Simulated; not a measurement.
# Run report: HCl, geometry relaxation

The run: geometry relaxation of HCl. Method and program: RKS PBE0-D4/def2-TZVP.

Figures and captions count atoms from 1; the log counts them from 0 in places.

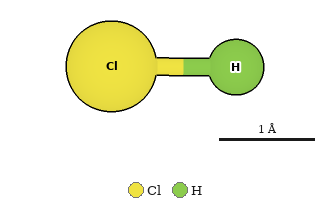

The structure as given in the input (ball-and-stick view, seen at a tilt). Bond lengths as drawn: Cl–H 1.32 Å.

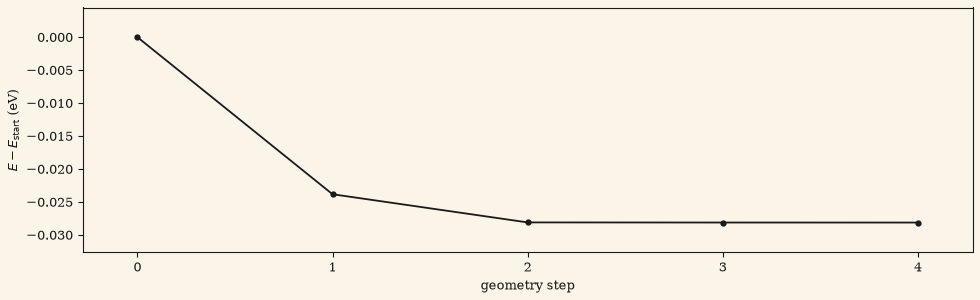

Progress of the relaxation, step by step (the first geometry is step 0 here and step 1 in the log).

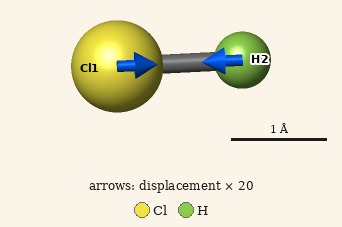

The starting structure with the displacements as blue arrows, magnified 20 times (ball-and-stick view, seen at a tilt). The two geometries are laid on each other by the best rigid fit. After 4 geometry steps the energy has fallen by 0.028 eV. The largest force component goes from 0.92 to under 0.0001 eV/Å. The largest moves after the best rigid fit, 0.022 Å, are those of Cl1 and H2. By element the largest moves are H 0.022 Å, Cl 0.022 Å. Among the contacts that change: Cl1–H2 1.322 → 1.279 Å. (Atoms are counted from 1 in the order of the input.)

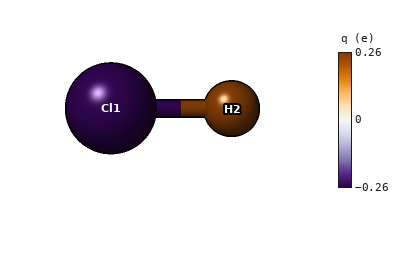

Mulliken charges, as the colour of each atom (ball-and-stick view, seen on its broad side; atoms are numbered from 1 in the order of the input). By element: Cl −0.25 and H +0.25 e.

The input that produced these results follows, with the program's output.

**Input**
```yaml
crystal:
  periodic: [false, false, false]
  atoms:
    - {symbol: Cl, position_ang: [0.531261, -0.830963, -2.799200]}
    - {symbol: H, position_ang: [0.155795, -0.024220, -1.821240]}
basis:
  gaussian: {orbitals: def2-TZVP}
hamiltonian: {xc: pbe0, dispersion: d4}
relax: {f_tol: 0.005, max_steps: 200}
```

Launch command:
```bash
dft run in.yaml --threads 4 --pin off --events-out ev --progress --plain --max-ram 9574MiB
```

**What the program printed**
```
Functional definition: PBE0
  name "PBE0"
  cite "Adamo & Barone, J. Chem. Phys. 110, 6158 (1999) doi:10.1063/1.478522"
  cite "Perdew, Burke & Ernzerhof, Phys. Rev. Lett. 77, 3865 (1996) doi:10.1103/PhysRevLett.77.3865"
  parent pbe
  parameter a = 0.25
  parameter kappa = 0.804
  parameter beta = 0.06672455060314922
  exchange = (1 - a)*pbe_x(kappa = kappa, mu = beta*pi^2/3) + a*exact_x
  correlation = pbe_c(beta = beta)
312 factors; their error is unknown
mean field evaluation 1: about -12535.0242 eV, gradient 9.4e0 eV
mean field evaluation 2: about -12535.0944 eV, gradient 9.0e0 eV
mean field evaluation 4: about -12535.2495 eV, gradient 2.4e-1 eV
mean field evaluation 8: about -12535.2883 eV, gradient 6.6e-4 eV
mean field -12535.28830656 eV, -460.6633485426 hartree, gradient 4.3e-5 eV, S^2 0.000000; 0 other end points of the search recorded, 0 dependent functions left out
the calculation of the forces begins
reference -12535.28832214 eV, -460.6633491152 hartree; 9, 9 occupied and 34, 34 virtual orbitals, 312 factors
relax step   1: F+E_penalty+E_count = -12535.29291739 eV  Δ(F+E_penalty+E_count) = +0.000e0 eV  max|allowed force component| = 9.232e-1 eV/Å  Δτ_max = 0.0000 Å  (20 SCF iters, accepted)
these checks for a lower state are left out or cut short: starts, cluster_reference, orbital_swaps, neighbouring_geometries, increment
312 factors; their error is unknown
mean field evaluation 16: about -12535.3121 eV, gradient 8.5e-6 eV
mean field -12535.31214871 eV, -460.6642247254 hartree, gradient 9.1e-6 eV, S^2 0.000000; 0 other end points of the search recorded, 0 dependent functions left out
the calculation of the forces begins
reference -12535.31216414 eV, -460.6642252925 hartree; 9, 9 occupied and 34, 34 virtual orbitals, 312 factors
relax step   2: F+E_penalty+E_count = -12535.31673954 eV  Δ(F+E_penalty+E_count) = -2.382e-2 eV  max|allowed force component| = 3.786e-1 eV/Å  Δτ_max = 0.0134 Å  (24 SCF iters, accepted)
these checks for a lower state are left out or cut short: starts, cluster_reference, orbital_swaps, neighbouring_geometries, increment
312 factors; their error is unknown
mean field -12535.31643669 eV, -460.6643823058 hartree, gradient 9.9e-6 eV, S^2 0.000000; 0 other end points of the search recorded, 0 dependent functions left out
the calculation of the forces begins
reference -12535.31645203 eV, -460.6643828695 hartree; 9, 9 occupied and 34, 34 virtual orbitals, 312 factors
relax step   3: F+E_penalty+E_count = -12535.32101366 eV  Δ(F+E_penalty+E_count) = -4.274e-3 eV  max|allowed force component| = 2.839e-2 eV/Å  Δτ_max = 0.0089 Å  (25 SCF iters, accepted)
these checks for a lower state are left out or cut short: starts, cluster_reference, orbital_swaps, neighbouring_geometries, increment
312 factors; their error is unknown
mean field evaluation 32: about -12535.3165 eV, gradient 1.1e-4 eV
mean field -12535.31645241 eV, -460.6643828834 hartree, gradient 1.2e-5 eV, S^2 0.000000; 0 other end points of the search recorded, 0 dependent functions left out
the calculation of the forces begins
reference -12535.31646776 eV, -460.6643834474 hartree; 9, 9 occupied and 34, 34 virtual orbitals, 312 factors
relax step   4: F+E_penalty+E_count = -12535.32103078 eV  Δ(F+E_penalty+E_count) = -1.712e-5 eV  max|allowed force component| = 1.398e-2 eV/Å  Δτ_max = 0.0009 Å  (18 SCF iters, accepted)
these checks for a lower state are left out or cut short: starts, cluster_reference, orbital_swaps, neighbouring_geometries, increment
312 factors; their error is unknown
mean field -12535.31645841 eV, -460.6643831038 hartree, gradient 3.7e-5 eV, S^2 0.000000; 0 other end points of the search recorded, 0 dependent functions left out
the calculation of the forces begins
reference -12535.31647375 eV, -460.6643836677 hartree; 9, 9 occupied and 34, 34 virtual orbitals, 312 factors
relax step   5: F+E_penalty+E_count = -12535.32103631 eV  Δ(F+E_penalty+E_count) = -5.532e-6 eV  max|allowed force component| = 2.332e-6 eV/Å  Δτ_max = 0.0003 Å  (16 SCF iters, accepted)
312 factors; their error is unknown
mean field -12535.31645841 eV, -460.6643831038 hartree, gradient 3.7e-5 eV, S^2 0.000000; 1 other end points of the search recorded, 0 dependent functions left out
the calculation of the forces begins
reference -12535.31647375 eV, -460.6643836677 hartree; 9, 9 occupied and 34, 34 virtual orbitals, 312 factors
Total energy: -12535.32105166 eV, -460.6645519027 hartree
Atom 0 at     0.525109    -0.817744    -2.783175 Å, force    -0.000001     0.000002     0.000002 eV/Å
Atom 1 at     0.161947    -0.037439    -1.837265 Å, force     0.000001    -0.000002    -0.000002 eV/Å
Dipole moment:    -0.074575     0.160235     0.194242 e Å
```

**Trajectory as extended XYZ (Å, eV, eV/Å), 5 frames, from step=1 to step=5**
```
2
Properties=species:S:1:pos:R:3:forces:R:3 step=1 energy=-12535.29292
Cl    0.5313   -0.8310   -2.7992   -0.3544   0.7615   0.9232
H     0.1558   -0.0242   -1.8212    0.3544  -0.7615  -0.9232
2
Properties=species:S:1:pos:R:3:forces:R:3 step=2 energy=-12535.31674
Cl    0.5275   -0.8228   -2.7893   -0.1454   0.3123   0.3786
H     0.1596   -0.0324   -1.8311    0.1454  -0.3123  -0.3786
2
Properties=species:S:1:pos:R:3:forces:R:3 step=3 energy=-12535.32101
Cl    0.5249   -0.8174   -2.7827    0.0109  -0.0234  -0.0284
H     0.1621   -0.0378   -1.8377   -0.0109   0.0234   0.0284
2
Properties=species:S:1:pos:R:3:forces:R:3 step=4 energy=-12535.32103
Cl    0.5252   -0.8179   -2.7834   -0.0054   0.0115   0.0140
H     0.1619   -0.0373   -1.8370    0.0054  -0.0115  -0.0140
2
Properties=species:S:1:pos:R:3:forces:R:3 step=5 energy=-12535.32104
Cl    0.5251   -0.8177   -2.7832    0.0000   0.0000   0.0000
H     0.1619   -0.0374   -1.8373    0.0000   0.0000   0.0000
```

**Results in brief**

```tsv
quantity	value
outcome	converged
total energy	−12535.3211 eV
mean-field energy	−12535.3165 eV
dispersion energy	−0.0046 eV
SCF solution under orbital rotations	stable
largest force (length of the vector) at the end	under 0.001 eV/Å
dipole moment	1.26 D
hardware	4 threads of Arm Neoverse V1, 23 GiB of memory available, shared host
wall time	0.8 s (CPU time 2.2 s)
peak memory	0.46 GiB
```
